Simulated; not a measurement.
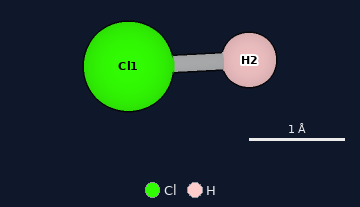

*The starting structure (ball-and-stick view, seen at a tilt; atoms are numbered from 1 in the order of the input).*

Bond lengths as drawn: Cl–H 1.29 Å.

# Run report: HCl, geometry relaxation

- system: HCl
- method: RKS PBE0-D4/def2-TZVP

Figures and captions count atoms from 1; the log counts them from 0 in places.

Input
```yaml
crystal:
  periodic: [false, false, false]
  atoms:
    - {symbol: Cl, position_ang: [2.767791, -0.360702, 0.807316]}
    - {symbol: H, position_ang: [2.091233, 0.531313, 0.170314]}
basis:
  gaussian: {orbitals: def2-TZVP}
hamiltonian: {xc: pbe0, dispersion: d4}
relax: {f_tol: 0.005, max_steps: 200}
```

Hardware: 4 threads of Arm Neoverse V2, 23 GiB of memory available, shared host.

Launched with:
```bash
dft run in.yaml --threads 4 --pin off --events-out ev --progress --plain --max-ram 9574MiB
```

Output
```
Functional definition: PBE0
  name "PBE0"
  cite "Adamo & Barone, J. Chem. Phys. 110, 6158 (1999) doi:10.1063/1.478522"
  cite "Perdew, Burke & Ernzerhof, Phys. Rev. Lett. 77, 3865 (1996) doi:10.1103/PhysRevLett.77.3865"
  parent pbe
  parameter a = 0.25
  parameter kappa = 0.804
  parameter beta = 0.06672455060314922
  exchange = (1 - a)*pbe_x(kappa = kappa, mu = beta*pi^2/3) + a*exact_x
  correlation = pbe_c(beta = beta)
312 factors; their error is unknown
mean field evaluation 1: about -12535.0578 eV, gradient 9.4e0 eV
mean field evaluation 2: about -12535.1372 eV, gradient 8.7e0 eV
mean field evaluation 4: about -12535.2765 eV, gradient 2.2e-1 eV
mean field evaluation 8: about -12535.3151 eV, gradient 5.8e-4 eV
mean field -12535.31509582 eV, -460.6643330297 hartree, gradient 4.2e-5 eV, S^2 0.000000; 0 other end points of the search recorded, 0 dependent functions left out
the calculation of the forces begins
reference -12535.31511121 eV, -460.6643335953 hartree; 9, 9 occupied and 34, 34 virtual orbitals, 312 factors
relax step   1: F+E_penalty+E_count = -12535.31968099 eV  Δ(F+E_penalty+E_count) = +0.000e0 eV  max|allowed force component| = 2.017e-1 eV/Å  Δτ_max = 0.0000 Å  (21 SCF iters, accepted)
these checks for a lower state are left out or cut short: starts, cluster_reference, orbital_swaps, neighbouring_geometries, increment
312 factors; their error is unknown
mean field evaluation 16: about -12535.3162 eV, gradient 9.5e-6 eV
mean field -12535.31623404 eV, -460.6643748586 hartree, gradient 9.8e-6 eV, S^2 0.000000; 0 other end points of the search recorded, 0 dependent functions left out
the calculation of the forces begins
reference -12535.31624941 eV, -460.6643754232 hartree; 9, 9 occupied and 34, 34 virtual orbitals, 312 factors
relax step   2: F+E_penalty+E_count = -12535.32081489 eV  Δ(F+E_penalty+E_count) = -1.134e-3 eV  max|allowed force component| = 8.236e-2 eV/Å  Δτ_max = 0.0028 Å  (25 SCF iters, accepted)
these checks for a lower state are left out or cut short: starts, cluster_reference, orbital_swaps, neighbouring_geometries, increment
312 factors; their error is unknown
mean field -12535.31645840 eV, -460.6643831035 hartree, gradient 1.0e-5 eV, S^2 0.000000; 0 other end points of the search recorded, 0 dependent functions left out
the calculation of the forces begins
reference -12535.31647374 eV, -460.6643836674 hartree; 9, 9 occupied and 34, 34 virtual orbitals, 312 factors
relax step   3: F+E_penalty+E_count = -12535.32103626 eV  Δ(F+E_penalty+E_count) = -2.214e-4 eV  max|allowed force component| = 1.254e-3 eV/Å  Δτ_max = 0.0019 Å  (25 SCF iters, accepted)
312 factors; their error is unknown
mean field evaluation 32: about -12535.1426 eV, gradient 8.7e0 eV
```

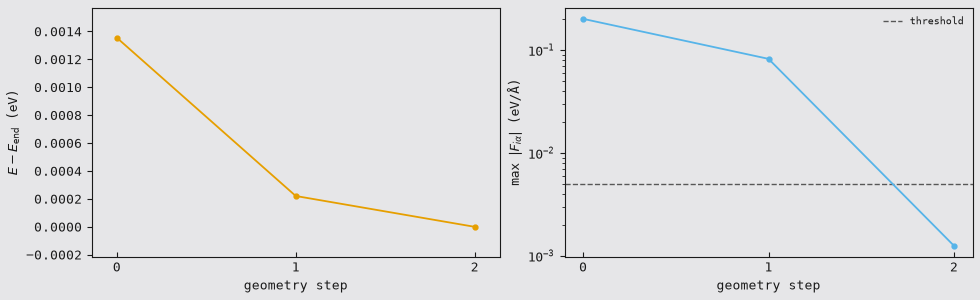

*Progress of the relaxation, step by step (the first geometry is step 0 here and step 1 in the log).*

After 2 geometry steps the energy has fallen by 0.001 eV. The largest force component goes from 0.2 to 0.0013 eV/Å. The largest moves after the best rigid fit, 0.005 Å, are those of Cl1 and H2. By element the largest moves are H 0.005 Å, Cl 0.005 Å. Among the contacts that change: Cl1–H2 1.288 → 1.279 Å. (Atoms are counted from 1 in the order of the input.)

```
mean field -12535.31645840 eV, -460.6643831035 hartree, gradient 1.0e-5 eV, S^2 0.000000; 1 other end points of the search recorded, 0 dependent functions left out
the calculation of the forces begins
reference -12535.31647374 eV, -460.6643836674 hartree; 9, 9 occupied and 34, 34 virtual orbitals, 312 factors
Total energy: -12535.32105161 eV, -460.6645519008 hartree
Atom 0 at     2.765353    -0.357488     0.805021 Å, force     0.000951    -0.001254     0.000895 eV/Å
Atom 1 at     2.093671     0.528099     0.172609 Å, force    -0.000951     0.001254    -0.000895 eV/Å
Dipole moment:    -0.137929     0.181854    -0.129865 e Å
```

Trajectory as extended XYZ (Å, eV, eV/Å), 3 frames, from step=1 to step=3
```
2
Properties=species:S:1:pos:R:3:forces:R:3 step=1 energy=-12535.31968
Cl    2.7678   -0.3607    0.8073   -0.1530   0.2017  -0.1441
H     2.0912    0.5313    0.1703    0.1530  -0.2017   0.1441
2
Properties=species:S:1:pos:R:3:forces:R:3 step=2 energy=-12535.32081
Cl    2.7663   -0.3588    0.8060   -0.0625   0.0824  -0.0588
H     2.0927    0.5294    0.1717    0.0625  -0.0824   0.0588
2
Properties=species:S:1:pos:R:3:forces:R:3 step=3 energy=-12535.32104
Cl    2.7654   -0.3575    0.8050    0.0010  -0.0013   0.0009
H     2.0937    0.5281    0.1726   -0.0010   0.0013  -0.0009
```

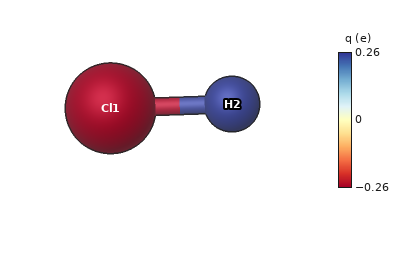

*Mulliken charges, as the colour of each atom (ball-and-stick view, seen at an oblique angle; atoms are numbered from 1 in the order of the input).*

By element: Cl −0.25 and H +0.25 e.

Key numbers

| quantity | value |
| --- | --- |
| outcome | converged |
| total energy | −12535.3211 eV |
| mean-field energy | −12535.3165 eV |
| dispersion energy | −0.0046 eV |
| SCF solution under orbital rotations | stable |
| largest force (length of the vector) at the end | 0.002 eV/Å |
| dipole moment | 1.26 D |
| peak memory | 0.43 GiB |

Run time: the PBE0-D4/def2-TZVP relaxation behind this (2 atoms in its input) took 0.5 s of wall time on 4 threads of Arm Neoverse V2. The machine was shared, and the program was a development build.
